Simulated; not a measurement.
## Run report: C$_{3}$H$_{5}$InS, molecular dynamics (part 1 of 3)

C$_{3}$H$_{5}$InS, computed with RKS r2SCAN/def2-SVP.

The geometry comes from this level: PBE0-D4/def2-TZVP. Figures and captions count atoms from 1; the log counts them from 0 in places.

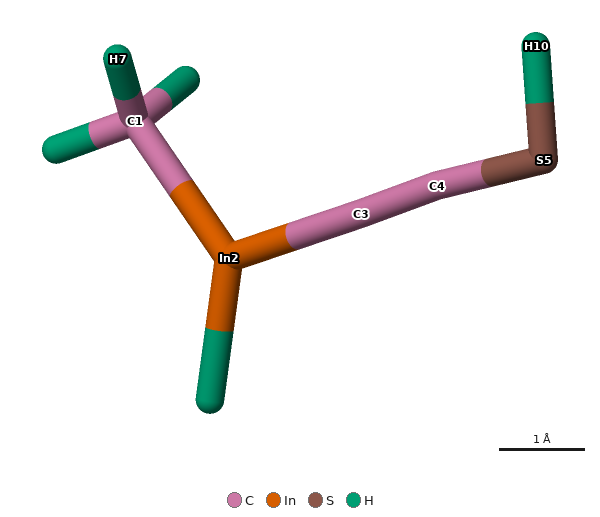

Figure 1. The input geometry (stick view, seen at a tilt; atoms are numbered from 1 in the order of the input). Sticks mark near contacts. Bond lengths as drawn: C–C 1.22 Å, C–H 1.09 Å, C–In 2.10 to 2.14 Å, C–S 1.67 Å, H–In 1.72 Å and H–S 1.35 Å.

### Results in brief

- outcome: finished
- mean temperature over the second half: 357 K
- trajectory: 50 steps, 50 fs
- ensemble: nvt_nose_hoover
- temperature in the input: 700 K
- time step: 1 fs
- potential energy (last step): −19191.9898 eV
- SCF solution under orbital rotations (last step): stable
- largest force (length of the vector) (last step): 1.499 eV/Å
- dipole moment (last step): 2.35 D
- hardware: 4 threads of Arm Neoverse V2, 23 GiB of memory available, shared host
- wall time: 1.8 min (CPU time 7 min)
- peak memory: 0.51 GiB

### Remarks

So short a trajectory is not equilibrated. The temperature stays far from the 700 K of the thermostat over the second half: the run isn't equilibrated.

### The input
```yaml
crystal:
  periodic: [false, false, false]
  atoms:
    - {symbol: C, position_ang: [-2.093259, -0.810403, 0.414059]}
    - {symbol: In, position_ang: [-0.145563, -0.504995, 1.251851]}
    - {symbol: C, position_ang: [1.263055, 0.402560, -0.008922]}
    - {symbol: C, position_ang: [2.062591, 0.934625, -0.760562]}
    - {symbol: S, position_ang: [3.262732, 1.653875, -1.680165]}
    - {symbol: H, position_ang: [-2.051877, -1.642973, -0.291787]}
    - {symbol: H, position_ang: [-2.402935, 0.080140, -0.134608]}
    - {symbol: H, position_ang: [-2.830687, -1.039805, 1.182466]}
    - {symbol: H, position_ang: [0.400534, -0.923149, 2.824541]}
    - {symbol: H, position_ang: [2.535409, 1.850134, -2.796851]}
basis:
  gaussian: {orbitals: def2-SVP}
hamiltonian: {xc: {name: r2SCAN}}
md: {timestep: 1 fs, n_steps: 50, ensemble: nvt_nose_hoover, temperature: 700, initial_velocities: maxwell_boltzmann, seed: 650}
```

Run as:
```bash
dft run in.yaml --threads 4 --pin off --events-out ev --progress --plain --max-ram 10444MiB
```

### What the program printed
```
Functional definition: r2SCAN
  name "r2SCAN"
  cite "Furness, Kaplan, Ning, Perdew & Sun, J. Phys. Chem. Lett. 11, 8208 (2020) doi:10.1021/acs.jpclett.0c02405"
  cite "Furness, Kaplan, Ning, Perdew & Sun, J. Phys. Chem. Lett. 11, 9248 (2020) doi:10.1021/acs.jpclett.0c03077"
  parent r2scan
  parameter k0 = 0.174
  parameter k1 = 0.065
  parameter a1 = 4.9479
  exchange = r2scan_x(k0 = k0, k1 = k1, a1 = a1)
  correlation = r2scan_c
1285 factors; their error is unknown
mean field evaluation 1: about -19178.5685 eV, gradient 7.2e1 eV
mean field evaluation 2: about -19122.8112 eV, gradient 1.4e2 eV
mean field evaluation 4: about -19191.7514 eV, gradient 1.8e1 eV
mean field evaluation 8: about -19192.6062 eV, gradient 7.7e-2 eV
mean field evaluation 16: about -19192.5656 eV, gradient 6.0e-5 eV
mean field -19192.56556392 eV, -705.3137752858 hartree, gradient 6.0e-5 eV, S^2 0.000000; 0 other end points of the search recorded, 0 dependent functions left out
the calculation of the forces begins
reference -19192.56557894 eV, -705.3137758380 hartree; 30, 30 occupied and 81, 81 virtual orbitals, 1285 factors
md step     0: t =     0.00 fs  T =   700.0 K  F+E_penalty+E_count = -19192.56556392 eV  E_kin = 0.723856 eV  conserved = -19191.84170793 eV  (28 SCF iters)
these checks for a lower state are left out or cut short: starts, cluster_reference, orbital_swaps, neighbouring_geometries, increment
1285 factors; their error is unknown
mean field -19192.54753483 eV, -705.3131127290 hartree, gradient 2.0e-5 eV, S^2 0.000000; 0 other end points of the search recorded, 0 dependent functions left out
the calculation of the forces begins
reference -19192.54754988 eV, -705.3131132822 hartree; 30, 30 occupied and 81, 81 virtual orbitals, 1285 factors
md step     1: t =     1.00 fs  T =   683.8 K  F+E_penalty+E_count = -19192.54753483 eV  E_kin = 0.707130 eV  conserved = -19191.84040532 eV  (31 SCF iters)
[... from here on the SCF iterations and repeated set-up lines of each step are left out, up to the last step ...]
md step     2: t =     2.00 fs  T =   644.6 K  F+E_penalty+E_count = -19192.50505854 eV  E_kin = 0.666572 eV  conserved = -19191.83849147 eV  (30 SCF iters)
md step     3: t =     3.00 fs  T =   607.7 K  F+E_penalty+E_count = -19192.46635897 eV  E_kin = 0.628434 eV  conserved = -19191.83794313 eV  (30 SCF iters)
md step     4: t =     4.00 fs  T =   582.7 K  F+E_penalty+E_count = -19192.44102805 eV  E_kin = 0.602561 eV  conserved = -19191.83851527 eV  (31 SCF iters)
md step     5: t =     5.00 fs  T =   562.8 K  F+E_penalty+E_count = -19192.42114182 eV  E_kin = 0.581959 eV  conserved = -19191.83927808 eV  (31 SCF iters)
md step     6: t =     6.00 fs  T =   536.9 K  F+E_penalty+E_count = -19192.39481667 eV  E_kin = 0.555187 eV  conserved = -19191.83979328 eV  (31 SCF iters)
md step     7: t =     7.00 fs  T =   498.0 K  F+E_penalty+E_count = -19192.35449070 eV  E_kin = 0.515020 eV  conserved = -19191.83972458 eV  (31 SCF iters)
md step     8: t =     8.00 fs  T =   448.6 K  F+E_penalty+E_count = -19192.30245553 eV  E_kin = 0.463930 eV  conserved = -19191.83888896 eV  (32 SCF iters)
md step     9: t =     9.00 fs  T =   401.3 K  F+E_penalty+E_count = -19192.25236276 eV  E_kin = 0.414950 eV  conserved = -19191.83790725 eV  (31 SCF iters)
md step    10: t =    10.00 fs  T =   369.3 K  F+E_penalty+E_count = -19192.21905240 eV  E_kin = 0.381845 eV  conserved = -19191.83785396 eV  (31 SCF iters)
md step    11: t =    11.00 fs  T =   353.3 K  F+E_penalty+E_count = -19192.20329735 eV  E_kin = 0.365353 eV  conserved = -19191.83876851 eV  (31 SCF iters)
md step    12: t =    12.00 fs  T =   341.6 K  F+E_penalty+E_count = -19192.19173808 eV  E_kin = 0.353256 eV  conserved = -19191.83951396 eV  (31 SCF iters)
md step    13: t =    13.00 fs  T =   322.9 K  F+E_penalty+E_count = -19192.17226304 eV  E_kin = 0.333853 eV  conserved = -19191.83967504 eV  (31 SCF iters)
md step    14: t =    14.00 fs  T =   293.1 K  F+E_penalty+E_count = -19192.14102922 eV  E_kin = 0.303102 eV  conserved = -19191.83944312 eV  (31 SCF iters)
md step    15: t =    15.00 fs  T =   255.5 K  F+E_penalty+E_count = -19192.10114103 eV  E_kin = 0.264212 eV  conserved = -19191.83870204 eV  (31 SCF iters)
md step    16: t =    16.00 fs  T =   220.7 K  F+E_penalty+E_count = -19192.06385649 eV  E_kin = 0.228256 eV  conserved = -19191.83762755 eV  (32 SCF iters)
md step    17: t =    17.00 fs  T =   204.1 K  F+E_penalty+E_count = -19192.04565169 eV  E_kin = 0.211081 eV  conserved = -19191.83685517 eV  (32 SCF iters)
md step    18: t =    18.00 fs  T =   216.3 K  F+E_penalty+E_count = -19192.05823687 eV  E_kin = 0.223673 eV  conserved = -19191.83713459 eV  (30 SCF iters)
md step    19: t =    19.00 fs  T =   252.1 K  F+E_penalty+E_count = -19192.09666421 eV  E_kin = 0.260724 eV  conserved = -19191.83886391 eV  (31 SCF iters)
md step    20: t =    20.00 fs  T =   287.4 K  F+E_penalty+E_count = -19192.13472175 eV  E_kin = 0.297219 eV  conserved = -19191.84086956 eV  (31 SCF iters)
md step    21: t =    21.00 fs  T =   297.3 K  F+E_penalty+E_count = -19192.14415352 eV  E_kin = 0.307403 eV  conserved = -19191.84063471 eV  (31 SCF iters)
md step    22: t =    22.00 fs  T =   286.8 K  F+E_penalty+E_count = -19192.13008326 eV  E_kin = 0.296554 eV  conserved = -19191.83796538 eV  (31 SCF iters)
md step    23: t =    23.00 fs  T =   289.9 K  F+E_penalty+E_count = -19192.13130520 eV  E_kin = 0.299826 eV  conserved = -19191.83649616 eV  (32 SCF iters)
md step    24: t =    24.00 fs  T =   325.3 K  F+E_penalty+E_count = -19192.16905928 eV  E_kin = 0.336424 eV  conserved = -19191.83831224 eV  (31 SCF iters)
md step    25: t =    25.00 fs  T =   370.8 K  F+E_penalty+E_count = -19192.21769233 eV  E_kin = 0.383400 eV  conserved = -19191.84075493 eV  (31 SCF iters)
md step    26: t =    26.00 fs  T =   393.4 K  F+E_penalty+E_count = -19192.24047062 eV  E_kin = 0.406780 eV  conserved = -19191.84105523 eV  (31 SCF iters)
md step    27: t =    27.00 fs  T =   386.7 K  F+E_penalty+E_count = -19192.23093875 eV  E_kin = 0.399874 eV  conserved = -19191.83938748 eV  (31 SCF iters)
md step    28: t =    28.00 fs  T =   372.4 K  F+E_penalty+E_count = -19192.21325973 eV  E_kin = 0.385136 eV  conserved = -19191.83741629 eV  (31 SCF iters)
md step    29: t =    29.00 fs  T =   377.8 K  F+E_penalty+E_count = -19192.21719193 eV  E_kin = 0.390709 eV  conserved = -19191.83677368 eV  (32 SCF iters)
md step    30: t =    30.00 fs  T =   411.5 K  F+E_penalty+E_count = -19192.25221697 eV  E_kin = 0.425491 eV  conserved = -19191.83810650 eV  (31 SCF iters)
md step    31: t =    31.00 fs  T =   455.0 K  F+E_penalty+E_count = -19192.29813690 eV  E_kin = 0.470542 eV  conserved = -19191.84021182 eV  (31 SCF iters)
md step    32: t =    32.00 fs  T =   480.3 K  F+E_penalty+E_count = -19192.32363624 eV  E_kin = 0.496637 eV  conserved = -19191.84098904 eV  (31 SCF iters)
md step    33: t =    33.00 fs  T =   476.8 K  F+E_penalty+E_count = -19192.31739233 eV  E_kin = 0.493040 eV  conserved = -19191.83978105 eV  (32 SCF iters)
md step    34: t =    34.00 fs  T =   460.7 K  F+E_penalty+E_count = -19192.29761510 eV  E_kin = 0.476416 eV  conserved = -19191.83807337 eV  (31 SCF iters)
md step    35: t =    35.00 fs  T =   454.8 K  F+E_penalty+E_count = -19192.28980525 eV  E_kin = 0.470348 eV  conserved = -19191.83778012 eV  (30 SCF iters)
md step    36: t =    36.00 fs  T =   462.8 K  F+E_penalty+E_count = -19192.29800984 eV  E_kin = 0.478573 eV  conserved = -19191.83924808 eV  (31 SCF iters)
md step    37: t =    37.00 fs  T =   465.4 K  F+E_penalty+E_count = -19192.30051721 eV  E_kin = 0.481285 eV  conserved = -19191.84058711 eV  (31 SCF iters)
md step    38: t =    38.00 fs  T =   444.9 K  F+E_penalty+E_count = -19192.27727403 eV  E_kin = 0.460089 eV  conserved = -19191.84009005 eV  (32 SCF iters)
md step    39: t =    39.00 fs  T =   406.2 K  F+E_penalty+E_count = -19192.23425684 eV  E_kin = 0.420073 eV  conserved = -19191.83857428 eV  (31 SCF iters)
md step    40: t =    40.00 fs  T =   368.1 K  F+E_penalty+E_count = -19192.19271462 eV  E_kin = 0.380608 eV  conserved = -19191.83788754 eV  (32 SCF iters)
md step    41: t =    41.00 fs  T =   340.0 K  F+E_penalty+E_count = -19192.16288973 eV  E_kin = 0.351579 eV  conserved = -19191.83840150 eV  (32 SCF iters)
md step    42: t =    42.00 fs  T =   317.0 K  F+E_penalty+E_count = -19192.13825214 eV  E_kin = 0.327790 eV  conserved = -19191.83880703 eV  (31 SCF iters)
md step    43: t =    43.00 fs  T =   294.8 K  F+E_penalty+E_count = -19192.11360841 eV  E_kin = 0.304869 eV  conserved = -19191.83829026 eV  (31 SCF iters)
md step    44: t =    44.00 fs  T =   279.0 K  F+E_penalty+E_count = -19192.09589330 eV  E_kin = 0.288491 eV  conserved = -19191.83812310 eV  (31 SCF iters)
md step    45: t =    45.00 fs  T =   269.8 K  F+E_penalty+E_count = -19192.08663106 eV  E_kin = 0.279029 eV  conserved = -19191.83947876 eV  (32 SCF iters)
md step    46: t =    46.00 fs  T =   251.4 K  F+E_penalty+E_count = -19192.06741212 eV  E_kin = 0.259940 eV  conserved = -19191.84048443 eV  (32 SCF iters)
md step    47: t =    47.00 fs  T =   213.7 K  F+E_penalty+E_count = -19192.02593036 eV  E_kin = 0.220966 eV  conserved = -19191.83902423 eV  (32 SCF iters)
md step    48: t =    48.00 fs  T =   175.9 K  F+E_penalty+E_count = -19191.98379080 eV  E_kin = 0.181866 eV  conserved = -19191.83689192 eV  (31 SCF iters)
md step    49: t =    49.00 fs  T =   165.0 K  F+E_penalty+E_count = -19191.97178338 eV  E_kin = 0.170630 eV  conserved = -19191.83694457 eV  (31 SCF iters)
these checks for a lower state are left out or cut short: starts, cluster_reference, orbital_swaps, neighbouring_geometries, increment
1285 factors; their error is unknown
mean field -19191.98982474 eV, -705.2926172614 hartree, gradient 2.1e-5 eV, S^2 0.000000; 0 other end points of the search recorded, 0 dependent functions left out
the calculation of the forces begins
reference -19191.98983904 eV, -705.2926177867 hartree; 30, 30 occupied and 81, 81 virtual orbitals, 1285 factors
1285 factors; their error is unknown
mean field evaluation 416: about -19190.5978 eV, gradient 2.3e1 eV
mean field -19191.98982474 eV, -705.2926172614 hartree, gradient 2.1e-5 eV, S^2 0.000000; 1 other end points of the search recorded, 0 dependent functions left out
the calculation of the forces begins
reference -19191.98983904 eV, -705.2926177867 hartree; 30, 30 occupied and 81, 81 virtual orbitals, 1285 factors
md step    50: t =    50.00 fs  T =   181.5 K  F+E_penalty+E_count = -19191.98982474 eV  E_kin = 0.187717 eV  conserved = -19191.83876734 eV  (31 SCF iters)
```

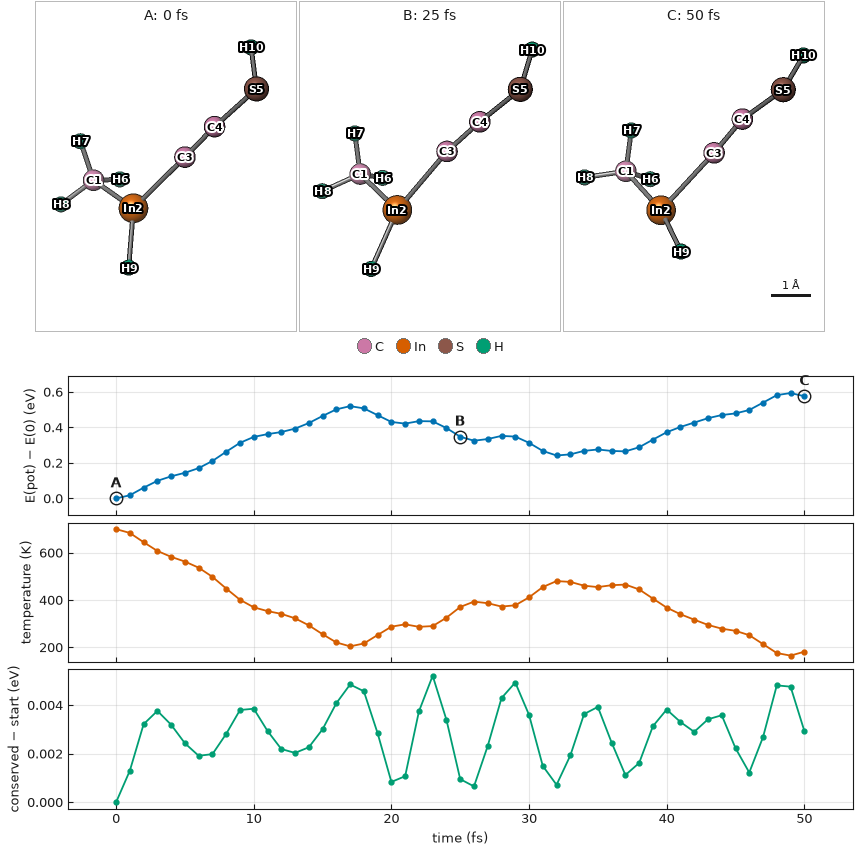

Figure 2. Frames of the molecular dynamics (ball-and-stick, seen at a tilt) above the curves, on which the letters mark them. The trajectory kept here has 51 frames over 50 fs. The temperature starts at 700 K, ranges from 165 to 700 K and averages 357 K over the second half. The potential energy ends 0.576 eV above its first value. The conserved quantity stays within 0.0052 eV. After an unweighted best fit of the last frame on the first, the root-mean-square displacement is 0.40 Å, and H9 has moved furthest (0.77 Å).

```
Total energy: -19191.98983904 eV, -705.2926177867 hartree
Atom 0 at    -2.007915    -0.675023     0.207731 Å, force    -0.309673     1.410784     0.402217 eV/Å
Atom 1 at    -0.137544    -0.525550     1.310433 Å, force     0.498818     0.411761    -0.554157 eV/Å
Atom 2 at     1.163993     0.346993    -0.175423 Å, force    -0.937848    -0.327169     0.187535 eV/Å
Atom 3 at     1.885244     0.907267    -1.001250 Å, force     0.989575     0.290980    -0.202946 eV/Å
Atom 4 at     3.250449     1.688701    -1.617260 Å, force     0.081294     0.125290     0.513434 eV/Å
Atom 5 at    -1.973160    -1.628265    -0.304212 Å, force    -0.086065    -0.495441    -0.380940 eV/Å
Atom 6 at    -1.841517     0.171403    -0.523038 Å, force    -0.220347    -0.832898     0.490918 eV/Å
Atom 7 at    -2.997421    -0.529628     0.717901 Å, force     0.809988    -0.229749    -0.173455 eV/Å
Atom 8 at     1.160559    -0.562357     2.446105 Å, force    -0.623008    -0.303190     0.451282 eV/Å
Atom 9 at     3.055919     1.481799    -2.916174 Å, force    -0.202732    -0.050369    -0.733888 eV/Å
Dipole moment:    -0.430358    -0.228456     0.047624 e Å
```

### Trajectory as extended XYZ (Å, eV, eV/Å), 51 frames, from step=0 to step=50
```
10
Properties=species:S:1:pos:R:3:forces:R:3 step=0 time_fs=0.0 energy=-19192.56556 temperature=700.0
C    -2.0933   -0.8104    0.4141    0.1054   0.0226   0.0745
In   -0.1456   -0.5050    1.2519    0.0397  -0.0310   0.1095
C     1.2631    0.4026   -0.0089   -0.8910  -0.6008   0.8593
C     2.0626    0.9346   -0.7606    0.8212   0.5474  -0.7759
S     3.2627    1.6539   -1.6802    0.3227   0.0809   0.0507
H    -2.0519   -1.6430   -0.2918    0.0129  -0.2423  -0.2089
H    -2.4029    0.0801   -0.1346   -0.0923   0.2600  -0.1669
H    -2.8307   -1.0398    1.1825   -0.2292  -0.0721   0.2238
H     0.4005   -0.9231    2.8245    0.0319  -0.0167   0.0712
H     2.5354    1.8501   -2.7969   -0.1214   0.0520  -0.2373
10
Properties=species:S:1:pos:R:3:forces:R:3 step=1 time_fs=1.0 energy=-19192.54754 temperature=683.8
C    -2.0880   -0.8083    0.4089    0.2812  -0.5429  -0.2537
In   -0.1444   -0.5053    1.2537    0.0242  -0.0865   0.1040
C     1.2532    0.4035   -0.0187   -0.9193  -0.6602   0.9796
C     2.0570    0.9303   -0.7681    0.9537   0.6375  -0.8469
S     3.2649    1.6557   -1.6779   -0.1815   0.1247  -0.5240
H    -2.0729   -1.6540   -0.3080    0.0198   0.1971   0.1595
H    -2.3864    0.0836   -0.1247   -0.1639   0.5349  -0.4180
H    -2.8254   -1.0115    1.1749   -0.3901  -0.1899   0.4228
H     0.3326   -0.9458    2.8469    0.0813   0.0274   0.0113
H     2.5269    1.8451   -2.8253    0.2947  -0.0422   0.3655
10
Properties=species:S:1:pos:R:3:forces:R:3 step=2 time_fs=2.0 energy=-19192.50506 temperature=644.6
C    -2.0826   -0.8066    0.4036    0.2181  -0.8701  -0.4702
In   -0.1433   -0.5056    1.2556    0.0057  -0.1559   0.1448
C     1.2426    0.4038   -0.0277   -0.7793  -0.6081   0.9419
C     2.0521    0.9266   -0.7764    0.9096   0.6139  -0.7570
S     3.2670    1.6576   -1.6758   -0.5538   0.1417  -0.9524
H    -2.0937   -1.6632   -0.3227    0.0445   0.5477   0.4500
H    -2.3714    0.0921   -0.1188   -0.1673   0.6013  -0.5357
H    -2.8239   -0.9850    1.1714   -0.3979  -0.2526   0.4525
H     0.2654   -0.9682    2.8693    0.1228   0.0808  -0.0807
H     2.5211    1.8397   -2.8502    0.5976  -0.0989   0.8068
10
Properties=species:S:1:pos:R:3:forces:R:3 step=3 time_fs=3.0 energy=-19192.46636 temperature=607.7
C    -2.0770   -0.8057    0.3979   -0.0893  -0.8223  -0.5192
In   -0.1421   -0.5060    1.2575   -0.0237  -0.2355   0.2176
C     1.2313    0.4037   -0.0359   -0.4843  -0.4563   0.7608
C     2.0480    0.9233   -0.7853    0.6982   0.4871  -0.5215
S     3.2689    1.6595   -1.6739   -0.7692   0.1340  -1.1959
H    -2.1141   -1.6671   -0.3331    0.0785   0.7236   0.5911
H    -2.3580    0.1065   -0.1180   -0.0984   0.4106  -0.4904
H    -2.8262   -0.9609    1.1723   -0.2406  -0.2628   0.3000
H     0.1994   -0.9898    2.8910    0.1633   0.1405  -0.1914
H     2.5211    1.8334   -2.8673    0.7656  -0.1189   1.0489
10
Properties=species:S:1:pos:R:3:forces:R:3 step=4 time_fs=4.0 energy=-19192.44103 temperature=582.7
C    -2.0715   -0.8053    0.3917   -0.5236  -0.4285  -0.3999
In   -0.1410   -0.5063    1.2595   -0.0696  -0.3192   0.3031
C     1.2197    0.4032   -0.0435   -0.0798  -0.2365   0.4789
C     2.0444    0.9204   -0.7946    0.3630   0.2882  -0.1852
S     3.2706    1.6615   -1.6724   -0.8321   0.1071  -1.2510
H    -2.1337   -1.6641   -0.3378    0.1082   0.6958   0.5600
H    -2.3455    0.1247   -0.1219    0.0099   0.0435  -0.3303
H    -2.8308   -0.9393    1.1760    0.0148  -0.2434   0.0376
H     0.1350   -1.0101    2.9109    0.2074   0.2018  -0.3050
H     2.5284    1.8259   -2.8745    0.8018  -0.1088   1.0919
```
